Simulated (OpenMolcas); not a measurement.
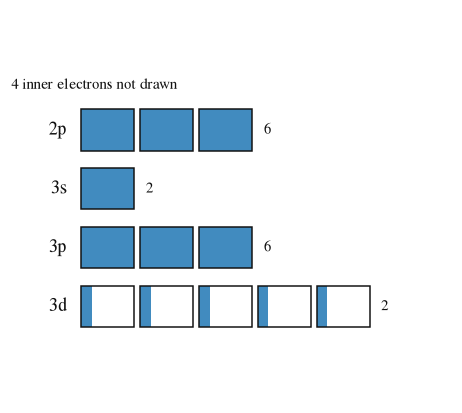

*The outer shells of the leading configuration of the lowest level: a box for each of the 2l + 1 orbitals, shaded by the share of the shell that is filled, with the electron count at the right.*

## Multiconfigurational calculation, with input and output: Cr⁴⁺

- system: Cr⁴⁺, among 4 point charges of −2 e at 2.13 Å, tetrahedron (Td), whose field is part of the energies.
- method: state-averaged SS-CASPT2, IPEA shift 0.25, imaginary shift 0.1 hartree, closed shells 3s 3p correlated, active space 2 electrons in the shell 3d, basis ANO-RCC-VTZP, DKH2 scalar Hamiltonian, spin-orbit coupling by RASSI with atomic mean-field integrals (OpenMolcas)

### Input
```
&GATEWAY
Coord
1

Cr 0.0 0.0 0.0
Basis=ANO-RCC-VTZP
Group=NoSym
NoMove
AngMom=0.0 0.0 0.0
AMFI
XField
4 Angstrom 0
1.229756 1.229756 1.229756 -2.000000
1.229756 -1.229756 -1.229756 -2.000000
-1.229756 1.229756 -1.229756 -2.000000
-1.229756 -1.229756 1.229756 -2.000000
&SEWARD
&RASSCF
FileOrb=start.orb
Symmetry=1
Spin=3
nActEl=2 0 0
Inactive=9
Ras2=5
CIRoot=10 10 1
SDav=10
CIMx=300
Iter=120 100
PrWF=0.3
OrbListing=Nothing
MaxOrb=0
>>> COPY $Project.JobIph JOB001
&RASSCF
FileOrb=start.orb
Symmetry=1
Spin=1
nActEl=2 0 0
Inactive=9
Ras2=5
CIRoot=15 15 1
SDav=15
CIMx=300
Iter=120 100
PrWF=0.3
OrbListing=Nothing
MaxOrb=0
>>> COPY $Project.JobIph JOB002
&RASSI
NrOfJobIphs=2 10 15
1 2 3 4 5 6 7 8 9 10
1 2 3 4 5 6 7 8 9 10 11 12 13 14 15
IphNames
JOB001
JOB002
EJob
SpinOrbit
DIPRint=1.0
SOCoupling=1000.0
Subsets=2
Property=9
'ANGMOM' 1 'ANGMOM' 2 'ANGMOM' 3 'MLTPL  1' 1 'MLTPL  1' 2 'MLTPL  1' 3
'AMFI' 1 'AMFI' 2 'AMFI' 3
SOProperty=3
'ANGMOM' 1 'ANGMOM' 2 'ANGMOM' 3
>>> COPY JOB001 $Project.JobIph
&CASPT2
Multistate=10 1 2 3 4 5 6 7 8 9 10
NoMult
Frozen=5
IPEA=0.25
Imaginary=0.1
MaxIter=60
WThr=0.0 0.3 0.05
PrWF=0.5
NoMix
>>> COPY JOB002 $Project.JobIph
&CASPT2
Multistate=15 1 2 3 4 5 6 7 8 9 10 11 12 13 14 15
NoMult
Frozen=5
IPEA=0.25
Imaginary=0.1
MaxIter=60
WThr=0.0 0.3 0.05
PrWF=0.5
NoMix
```

The file start.orb holds starting orbitals from an earlier step. A driver script formed the levels outside the program, from RASSI's spin-orbit matrix and the CASPT2 energies (for multi-state variants, the effective Hamiltonian), averaged over the components of each term or state. The log and the time are those of the CASPT2 step.

Run as:
```bash
OMP_NUM_THREADS=1 MOLCAS_MEM=1689 MOLCAS_PROJECT=a pymolcas a.inp > a.log  # once for each step of the input, in one work folder
```

### Log (extracts)
```
--- CASPT2 ---
Orbital specifications:
      -----------------------

      Symmetry species                           1
                                                 a
      Frozen orbitals                            5
      Inactive orbitals                          4
      Active orbitals                            5
      Secondary orbitals                        45
      Deleted orbitals                           0
      Number of basis functions                 59
Type of calculation                        SS-CASPT2
      Fock operator                              state-specific
      IPEA shift                                 0.25
      Real shift                                 0.00
      Imaginary shift                            0.10
      The input orbitals will be transformed to quasi-canonical
Reference energy:       -1053.9615761455
      E2 (Non-variational):      -0.2981551384
      Shift correction:          -0.0000601844
      E2 (Variational):          -0.2982153228
      Total energy:           -1054.2597914684
      Residual norm:              0.0000000585
      Reference weight:           0.96233
      Contributions to the CASPT2 correlation energy
      Active & Virtual Only:         -0.0053208626
      One Inactive Excited:          -0.1091542791
      Two Inactive Excited:          -0.1836799968
Reference energy:       -1053.9574095208
      E2 (Non-variational):      -0.2990953716
      Shift correction:          -0.0000610993
      E2 (Variational):          -0.2991564709
      Total energy:           -1054.2565659917
      Residual norm:              0.0000001053
      Reference weight:           0.96205
      Contributions to the CASPT2 correlation energy
      Active & Virtual Only:         -0.0055163892
      One Inactive Excited:          -0.1096492119
      Two Inactive Excited:          -0.1839297705
::    CASPT2 Root  1     Total energy:  -1054.25979147
::    CASPT2 Root  2     Total energy:  -1054.25656599
::    CASPT2 Root  3     Total energy:  -1054.25678972
::    CASPT2 Root  4     Total energy:  -1054.25759763
::    CASPT2 Root  5     Total energy:  -1054.25314299
::    CASPT2 Root  6     Total energy:  -1054.25447297
::    CASPT2 Root  7     Total energy:  -1054.25328241
::    CASPT2 Root  8     Total energy:  -1054.18546364
::    CASPT2 Root  9     Total energy:  -1054.18539255
::    CASPT2 Root 10     Total energy:  -1054.18553662
--- CASPT2 ---
Orbital specifications:
      -----------------------

      Symmetry species                           1
                                                 a
      Frozen orbitals                            5
      Inactive orbitals                          4
      Active orbitals                            5
      Secondary orbitals                        45
      Deleted orbitals                           0
      Number of basis functions                 59
Type of calculation                        SS-CASPT2
      Fock operator                              state-specific
      IPEA shift                                 0.25
      Real shift                                 0.00
      Imaginary shift                            0.10
      The input orbitals will be transformed to quasi-canonical
Reference energy:       -1053.8863280520
      E2 (Non-variational):      -0.3155498058
      Shift correction:          -0.0000726274
      E2 (Variational):          -0.3156224331
      Total energy:           -1054.2019504852
      Residual norm:              0.0000001753
      Reference weight:           0.95811
      Contributions to the CASPT2 correlation energy
      Active & Virtual Only:         -0.0137519200
      One Inactive Excited:          -0.1089290317
      Two Inactive Excited:          -0.1928688540
Reference energy:       -1053.8863280520
      E2 (Non-variational):      -0.3154736560
      Shift correction:          -0.0000725575
      E2 (Variational):          -0.3155462135
      Total energy:           -1054.2018742655
      Residual norm:              0.0000001798
      Reference weight:           0.95813
      Contributions to the CASPT2 correlation energy
      Active & Virtual Only:         -0.0137519503
      One Inactive Excited:          -0.1089305886
      Two Inactive Excited:          -0.1927911171
::    CASPT2 Root  1     Total energy:  -1054.20195049
::    CASPT2 Root  2     Total energy:  -1054.20187427
::    CASPT2 Root  3     Total energy:  -1054.19988366
::    CASPT2 Root  4     Total energy:  -1054.19967873
::    CASPT2 Root  5     Total energy:  -1054.19995151
::    CASPT2 Root  6     Total energy:  -1054.16113506
::    CASPT2 Root  7     Total energy:  -1054.15660258
::    CASPT2 Root  8     Total energy:  -1054.15577805
::    CASPT2 Root  9     Total energy:  -1054.15667866
::    CASPT2 Root 10     Total energy:  -1054.15842555
::    CASPT2 Root 11     Total energy:  -1054.15842317
::    CASPT2 Root 12     Total energy:  -1054.15650803
::    CASPT2 Root 13     Total energy:  -1054.15639742
::    CASPT2 Root 14     Total energy:  -1054.15666975
::    CASPT2 Root 15     Total energy:  -1054.02218091
```

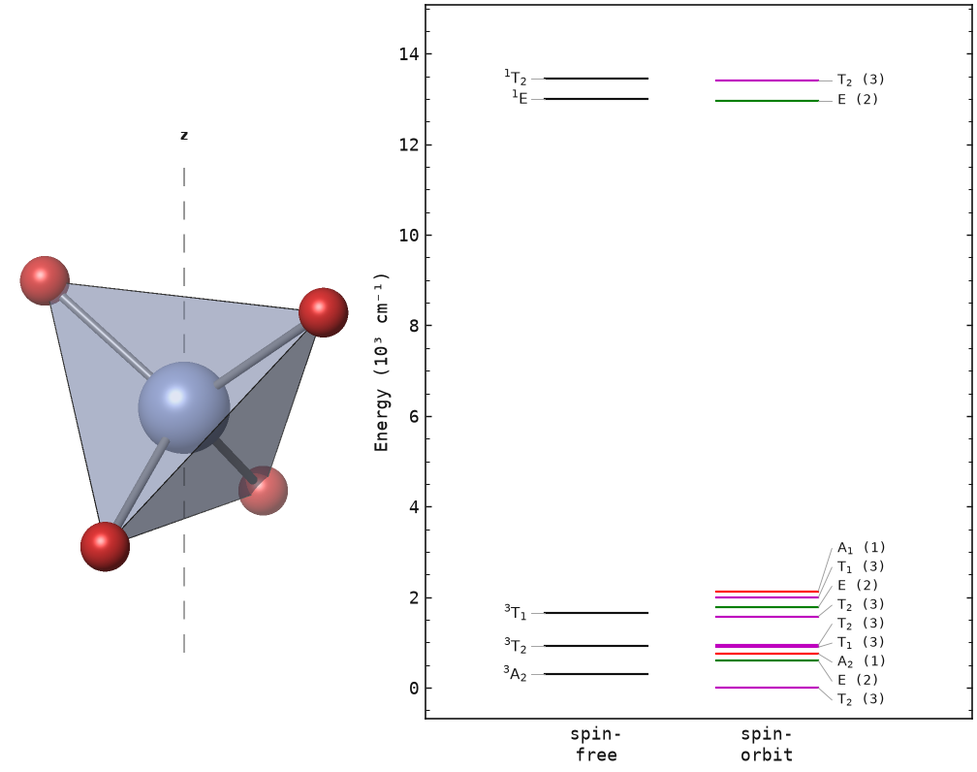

*Cr⁴⁺ (3d²) among 4 point charges of −2 e at 2.13 Å, arranged as: tetrahedron (Td), with its levels. Labels give the representation in O, Td, D4 or D3 as the site allows (double group for half-integer spin) where it could be assigned and, in brackets, the degeneracy; spin-free states, where drawn, share the zero of the spin-orbit levels.*

The ground level is T₂, 3-fold degenerate, 100 % from states of spin multiplicity 3. The next level lies at 597 cm⁻¹ (E). The lowest spin-free state is ³A₂, from the free-ion F term; of the same spin there follow at 616 cm⁻¹ (³T₂) and 1,350 cm⁻¹ (³T₁) above it.

### Summary

- outcome: converged; degenerate states are split by up to 292 cm⁻¹
- energy of the lowest spin-free term: −1054.25979 hartree
- energy of the lowest spin-orbit level: −1054.26114 hartree
- CASPT2 correlation energy: −0.2982 hartree
- largest spread among components of a term: 291.9 cm⁻¹
- lowest reference weight: 0.952
- hardware: 1 thread of Intel Xeon (Granite Rapids), 192 GiB of memory available, shared host
- wall time: 3.9 s

### Notes

The components of ³T1, which symmetry makes degenerate, are split by 292 cm⁻¹ in CASPT2, and those of 4 more by over 50 cm⁻¹. This is an artefact; the levels of such states rest on averages and are uncertain by about as much. Caveats: point charges lack covalency, field too small at true ligand charges.
